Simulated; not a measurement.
**CoSnO3: single-point calculation (part 1 of 2)**

CoSnO3 (R-3, 10 atoms in the cell), computed with DFT PBE, scalar-relativistic, plane waves, PAW, spin-polarised.

The structure derives from a Materials Project entry. Figures and captions count atoms from 1; the log counts them from 0 in places.

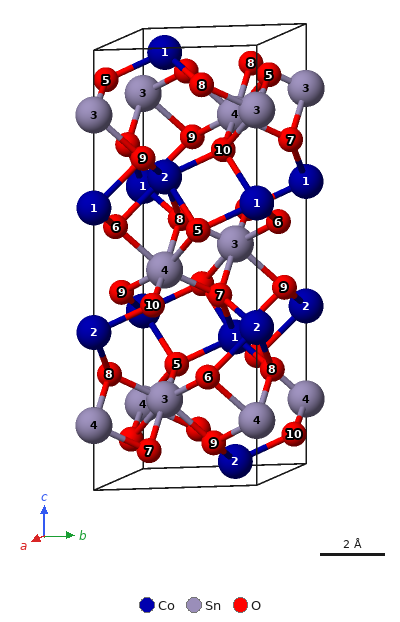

Figure 1. The input geometry (ball-and-stick view of the cell 3 times as large as that of the calculation, set on its symmetry axes, seen slightly off an axis; atoms are numbered from 1 in the order of the input). An atom can appear more than once, as a periodic image. Near neighbours in the periodic cell (some may lie outside the picture): Co has 6 O at 2.04 to 2.20 Å; Sn has 6 O at 2.02 to 2.12 Å; O has 2 Co at 2.04 to 2.20 Å and 2 Sn at 2.02 to 2.12 Å.

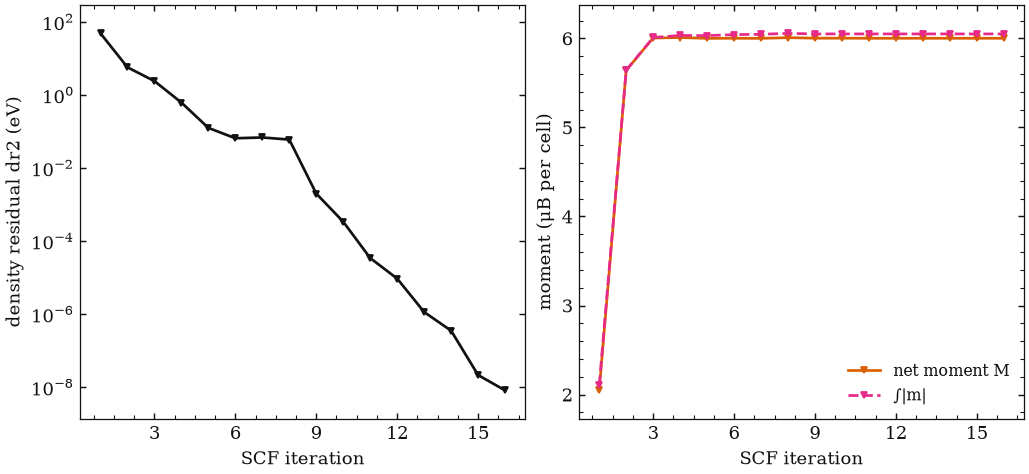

Figure 2. Convergence of the self-consistent field: density residual dr2 and magnetic moment against the SCF iteration. The residual falls almost steadily, with no more than small rises. The net moment goes from 2.0 to 6.0 μB per cell.

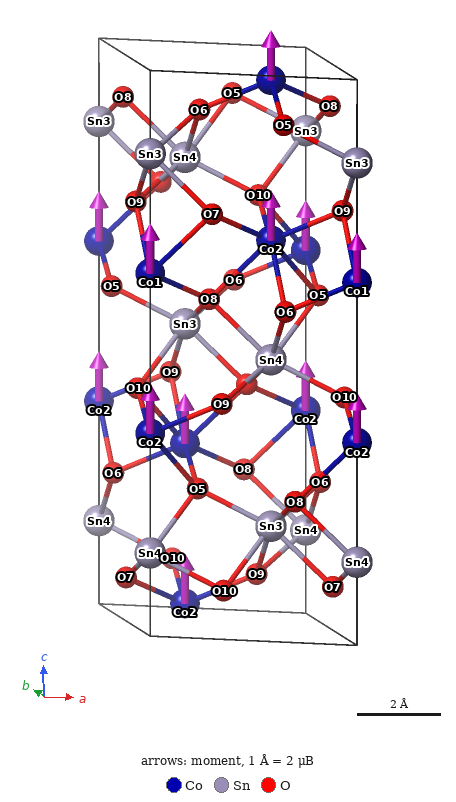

Figure 3. Magnetic moments of the sites as pink arrows (ball-and-stick view of the cell 3 times as large as that of the calculation, set on its symmetry axes, seen slightly off an axis; atoms are numbered from 1 in the order of the input); small moments hardly show. The run is collinear, so the axis drawn is arbitrary. Site moments: Co1, Co2 (2.47 μB); all 6 O atoms (0.10 μB). They are counted near the atoms and needn't add up to the moment of the cell.

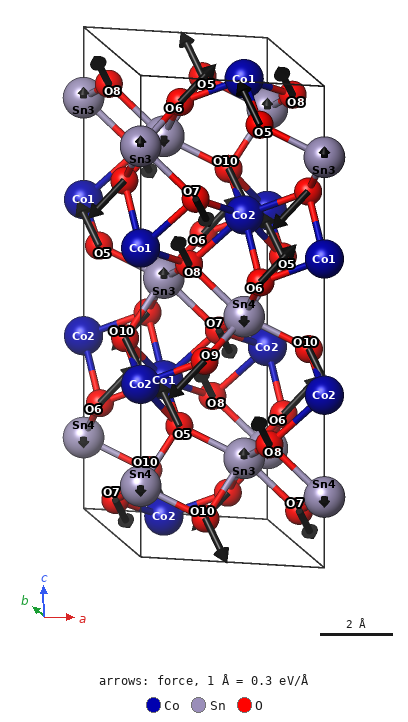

Figure 4. Forces on the atoms as black arrows (ball-and-stick view of the cell 3 times as large as that of the calculation, set on its symmetry axes, seen slightly off an axis; atoms are numbered from 1 in the order of the input). The largest act on all 6 O atoms (0.44 eV/Å). The geometry is not a stationary point of this energy.

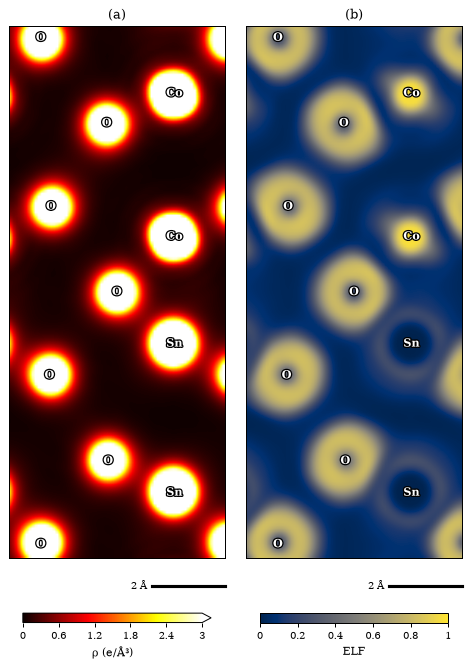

Figure 5. (a) valence pseudo-density; (b) electron localisation function on the (100) plane of the conventional cell. Atoms in the plane: Co, Sn and O. Sn–O (2.02 Å): ρ at the midpoint is about 0.74 e/Å³; the ELF is about 0.25 at the midpoint. Co–O (2.04 Å): the density is about 0.52 e/Å³ at the midpoint; the ELF is about 0.15 at the midpoint. Sn–O (2.12 Å): ρ is about 0.59 e/Å³ halfway; the ELF is about 0.25 at the midpoint. Co–O (2.20 Å): ρ at the midpoint is about 0.37 e/Å³; the ELF is about 0.15 at the midpoint. Away from the nuclei the density in this plane falls to 0.02 e/Å³ at its lowest. The strong features right at Co lie inside the PAW spheres (semicore, d or f shells) and say nothing about bonding. The fields are those of the smooth PAW valence density.

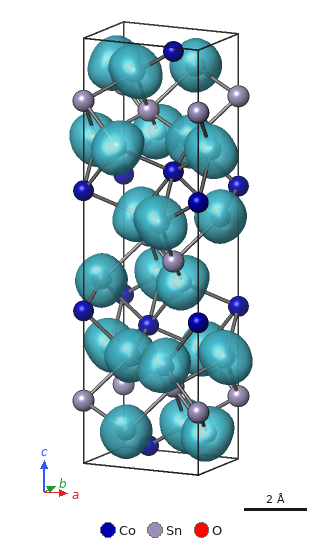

Figure 6. Isosurface of the ELF at 0.65 (cyan), seen slightly off an axis. Only the valence region is drawn (cores and ρ < 0.01 e/Å³ removed). Sticks mark near contacts. The outline is the cell set on symmetry axes. Profiles from the grid: Sn–O (2.02 Å): the ELF is about 0.25 at the midpoint. Co–O (2.04 Å): the ELF is about 0.15 at the midpoint.

The input and output of the run follow.

### The input
```yaml
crystal:
  lattice:
    - [-2.6248951771, 4.5464518113, 0.0]
    - [-5.2497903541, 0.0, 0.0]
    - [-2.6248951771, 1.5154839371, 4.6519963899]
  atoms:
    - { symbol: Co, position: [0.641484, 0.641484, 0.075548], spin: 2.5 }
    - { symbol: Co, position: [0.358516, 0.358516, 0.924452], spin: 2.5 }
    - { symbol: Sn, position: [0.8528525, 0.8528525, 0.4414425], spin: 0.01 }
    - { symbol: Sn, position: [0.1471475, 0.1471475, 0.5585575], spin: 0.01 }
    - { symbol: O, position: [0.551947, 0.9511755, 0.253306], spin: 0.1 }
    - { symbol: O, position: [0.2435715, 0.551947, 0.253306], spin: 0.1 }
    - { symbol: O, position: [0.0488245, 0.7564285, 0.746694], spin: 0.1 }
    - { symbol: O, position: [0.9511755, 0.2435715, 0.253306], spin: 0.1 }
    - { symbol: O, position: [0.7564285, 0.448053, 0.746694], spin: 0.1 }
    - { symbol: O, position: [0.448053, 0.0488245, 0.746694], spin: 0.1 }
magnetization:
  spin_polarized: true
basis:
  ecutwfc: 420
  fft_grid_basis: typed
kpoints:
  mp_grid: { grid: [6, 6, 6] }
hamiltonian:
  xc: pbe
  pseudopotentials: { kind: paw }
scf:
  occupations: { method: gaussian, width: 0.05 }
output:
  forces: true
  stress: true
  eigenvalues: true
  bader: true
  write_density: true
  volumetric_format: npy
  populations: true
  elf: true
```

Command:
```bash
dft run input.yaml --threads 2 --pin off --max-ram 4096MiB --backend cpu --events-out ev --progress --plain --runs-dir out
```

### Output
```
Engine: dft, aarch64-unknown-linux-gnu
Pseudopotentials: kind: paw
Pseudopotential: Co, paw, valence charge 17, recommended cutoff 420 eV (normal), Co.paw
Pseudopotential: Sn, paw, valence charge 14, recommended cutoff 420 eV (normal), Sn.paw
Pseudopotential: O, paw, valence charge 6, recommended cutoff 420 eV (normal), O.paw
Functional definition: PBE
  parameter kappa = 0.804
  parameter beta = 0.06672455060314922
  exchange = pbe_x(kappa = kappa, mu = beta*pi^2/3)
  correlation = pbe_c(beta = beta)
Crystal: 10 atoms, lattice volume = 111.033 Å³
Basis set: ecut = 420 eV, 2163 PW (Γ), exchange–correlation on 72×72×80 points (8 copies of the dense FFT grid, shifted against one another)
Bands: 63, of which v1, the nominal top of the filled ones, is band 49 counted from 1 (48 counted from 0)
Symmetry: 6 space group operations
Space group: R-3 (ITA 148), of the structure as read, at distance tolerance 4.8e-5 Å
Magnetic group: BNS 148.17 (UNI 1247), of the structure as read, at distance tolerance 4.8e-5 Å
k-points: 40 of 216
Non-local potential: Co, projectors of the file, l = 0: 3, l = 1: 2, l = 2: 3, l = 3: 1
Non-local potential: Sn, projectors of the file, l = 0: 2, l = 1: 2, l = 2: 2, l = 3: 2
Non-local potential: O, projectors of the file, l = 0: 2, l = 1: 2, l = 2: 1
PAW form: soft (Blöchl's): semilocal exchange-correlation on the pseudo side does not see the compensation charge
PAW one-centre angular grid: Co, 590 points (default); XC on 64 Gauss nodes
PAW one-centre angular grid: Sn, 590 points (default); XC on 64 Gauss nodes
PAW one-centre angular grid: O, 110 points (default); XC on 64 Gauss nodes
Initial density: superposition of atomic densities (chi_scale 0.1, normalization cell, long waves kept (reshape's long-wave potential 0.02 eV rms))
Starting moments: Σ|m| = 5.62 μB on 10 of 10 sites
Initial wavefunctions: pseudopotential atomic-orbital guess
Functional: x = pbe(κ = 0.804, μ = 0.2195149727645171), c = pbe(β = 0.06672455060314922)
```

The run behind this (10 atoms in its input) needed 2.4 min (wall time) on 2 threads of Arm Neoverse N1, with a peak memory of 0.7 GiB. The host was shared with other jobs. The program was a development build.
